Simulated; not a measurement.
# Formation energy and levels of the substitutional impurity Si_Mg in MgO (Fm-3m), part 2 of 2

Aim: at which Fermi levels does Si_Mg in MgO (Fm-3m) change its charge? The model is a cell of 54 host atoms with 1 Mg taken out and 1 Si put in.

Place-levels on r2SCAN runs: charge-transition levels and formation energies with image-charge correction and potential alignment at the atomic sites; PAW set soft_1.

So far. Step 3 (place-levels, r2SCAN): The host's formation energy from the elements is -2.963 eV per atom; it sets how far the chemical potentials can move.

**3. place-levels, r2SCAN (continued)**

Limit set by the element alone; other compounds of these elements are not counted. Chemical potentials from the elements' reference states: Mg 0.00 eV, O -5.93 eV, Si 0.00 eV. Formation energy by charge state (Mg-rich; gap 5.68 eV):

| charge | at valence top (eV) | at conduction bottom (eV) | correction included (eV) |
| --- | --- | --- | --- |
| +2 | -2.92 | 8.43 | 0.97 |
| +1 | 2.00 | 7.67 | 0.27 |
| 0 | 6.32 | 6.32 | 0.00 |
| −1 | 12.04 | 6.36 | -1.12 |

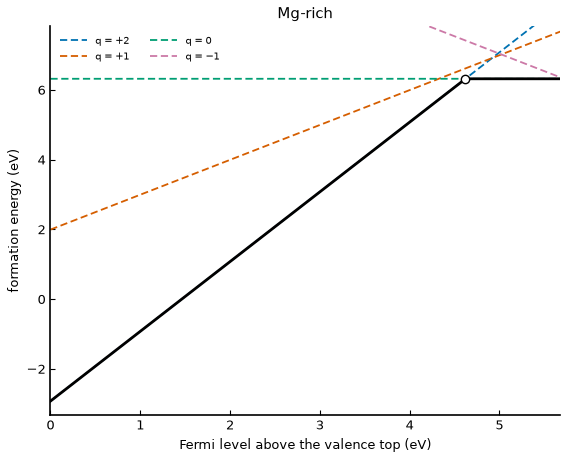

Formation energy against Fermi level; the thick line follows the lowest charge state and circles mark the transition levels.

Limit set by the element alone; other compounds of these elements are not counted. Chemical potentials from the elements' reference states: O 0.00 eV, Mg -5.93 eV, Si 0.00 eV. Formation energies (O-rich), with the Fermi level at the valence top and at the conduction bottom (gap 5.68 eV):

| charge | at valence top (eV) | at conduction bottom (eV) | correction included (eV) |
| --- | --- | --- | --- |
| +2 | -8.85 | 2.51 | 0.97 |
| +1 | -3.93 | 1.75 | 0.27 |
| 0 | 0.39 | 0.39 | 0.00 |
| −1 | 6.11 | 0.44 | -1.12 |

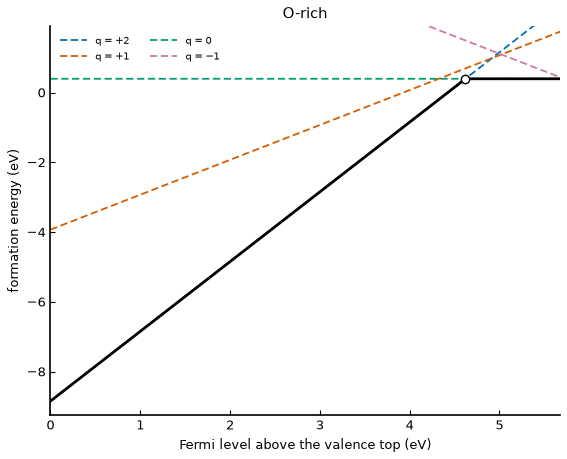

Formation energy against Fermi level; the thick line follows the lowest charge state and circles mark the transition levels.

The charge transition levels (eV, zero at the valence-band top of the host):

|  | conduction bottom | valence top |
| --- | --- | --- |
| Si_Mg | 5.68 | 0.00 |

|  | level | energy (eV) |
| --- | --- | --- |
| Si_Mg | (+2/0) | 4.62 |
| Si_Mg | (0/−1) | 5.72 |

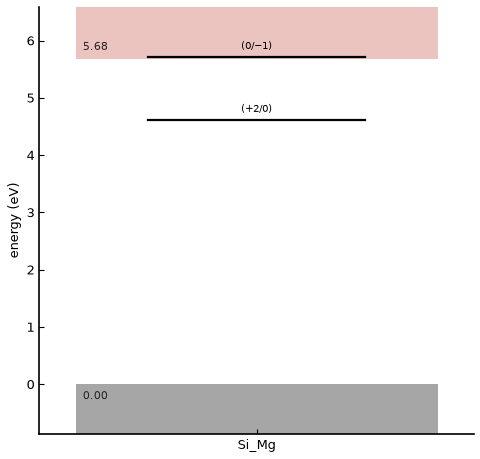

Charge transition levels. Shaded: valence and conduction bands.

**4. The same at the relaxations' own k-points**

The relaxations' own energies give the levels at their sampling, for comparison.

Contents of levels.relax_mesh.yaml:

```yaml
host:
  run: host.relax.run
states: [qm1_M1.relax.run, q0.relax.run, qp1_M1.relax.run, qp2.relax.run]
chemical_potentials:
  Mg:
    energy: -1926.407918
    dataset: "<sha256 of the dataset>"
  Si:
    energy: -639.06578
    dataset: <sha256 of the dataset>
```

Run with:

```sh
$ dft place-levels levels.relax_mesh.yaml -- --threads 4 --pin off --max-ram 7536MiB
```

The program printed:

```text
[...]
formation energy of charge +2: -2.864 eV with the Fermi level at the valence edge
formation energy of charge +1: +1.942 eV with the Fermi level at the valence edge
formation energy of charge 0: +6.136 eV with the Fermi level at the valence edge
formation energy of charge -1: +11.847 eV with the Fermi level at the valence edge
  edges by r2scan, gap 5.659 eV; the host is sampled to repeats of 8.93 Å
[... the lines on each state left out ...]
```

Wall time 0.14 s (4 threads of Arm Neoverse V1, shared host).

Levels between neighbouring charges, in eV above the valence top:

|  | gap (eV) | (+2/+1) | (+1/0) | (0/−1) |
| --- | --- | --- | --- | --- |
| one point at (¼, ¼, ¼) | 5.66 | 4.81 | 4.19 | 5.71 |
| a 2×2×2 shifted mesh | 5.68 | 4.92 | 4.32 | 5.72 |

Going from one point at (¼, ¼, ¼) to a 2×2×2 shifted mesh moves the levels that carry no band-filling term by up to 0.13 eV and formation energies against the elements by up to 0.19 eV; band-filling terms, which differ between samplings, are in these energies.

**5. Results**

| Item | Value |
| --- | --- |
| gap of the host | 5.68 eV (r2SCAN) |
| level (plus 2/plus 1) | 4.92 eV above the valence top, not a change between lowest states |
| level (plus 1/0) | 4.32 eV above the valence top, not a change between lowest states |
| level (0/minus 1) | 5.72 eV above the valence top, past the conduction bottom (6.97 eV above the valence top without the band-filling term) |
| level (plus 2/0) | 4.62 eV above the valence top |
| lowest of the charges placed, just above the valence top (0.02 eV) | +2 |
| lowest of the charges placed, just below the conduction bottom (0.02 eV) | 0 |
| lowest formation energy at mid-gap of the charges run, Mg-rich | 2.76 eV |
| lowest formation energy at mid-gap of the charges run, O-rich | -3.17 eV |

**Reading.** Of the charges placed (−1, 0, +1 and +2), the lowest changes at 4.62 eV (+2/0) above the valence top, in a gap of 5.68 eV. (+2/0) passes over charge +1, which lies 0.30 eV above the two there; a lower structure or spin state of it, if missed, would change that. Charges above +2 were not placed, so these runs say nothing of levels that involve them. States placed: +2 at 0 μB; +1 at 1 μB; 0 at 0 μB; −1 at 1 μB. Other spin states or structures, where not listed, weren't placed. The program finds carriers beyond a band edge of the host and adds a band-filling term at charge −1 (-1.26 eV); steps to such a charge show no bound level, and a defect level inside a band would be read the same way. Si is taken at its element; compounds, which aren't counted here, bound the chemical potentials and would shift these formation energies. Going from one point at (¼, ¼, ¼) to a 2×2×2 shifted mesh moves the levels that carry no band-filling term by up to 0.13 eV and formation energies against the elements by up to 0.19 eV; band-filling terms, which differ between samplings, are in these energies. The program doubts the alignment of potentials for at least one state, a sign that the cell is small. Limits: the images are only 8.9 Å apart; r2SCAN makes the gap too small and tends to spread out bound carriers; where a gas molecule sets a chemical potential or the host's formation energy, its binding is uncorrected; force components of up to 0.31 eV/Å remain in a run at the final settings.

Comparison with the measured values:

```
                             quantity  measured           r2SCAN
band gap (least gap of the host) (eV)      7.83  5.68 (-2.15 eV)
```

Measured values from arxiv:0908.1581 (2009).

**Verdict.** The band gap is off by -2.15 eV: a clear miss. Local and semilocal functionals usually give gaps below the measured ones. Zero-point and thermal motion shift the measured gap.

[Logs are printed without paths, hosts, clocks, repeated set-up lines and the standing remarks that a program may print on its own settings, such as how far it seeks lower states.]

[Hosts, paths, dates, database ids (printed as entryN), source tags and the programs' standing remarks are cut or masked in the printed files.]

[Where a table of states has a column of steps, it counts the stored structures, which are thinned; the runs took as many ionic steps or more.]

[A defect's name tells the site on which it was built; relaxed atoms can leave that site.]

[For some hosts the program warned that the k-mesh of the response run may be too coarse for force constants and the static dielectric constant; such warnings are not shown here.]
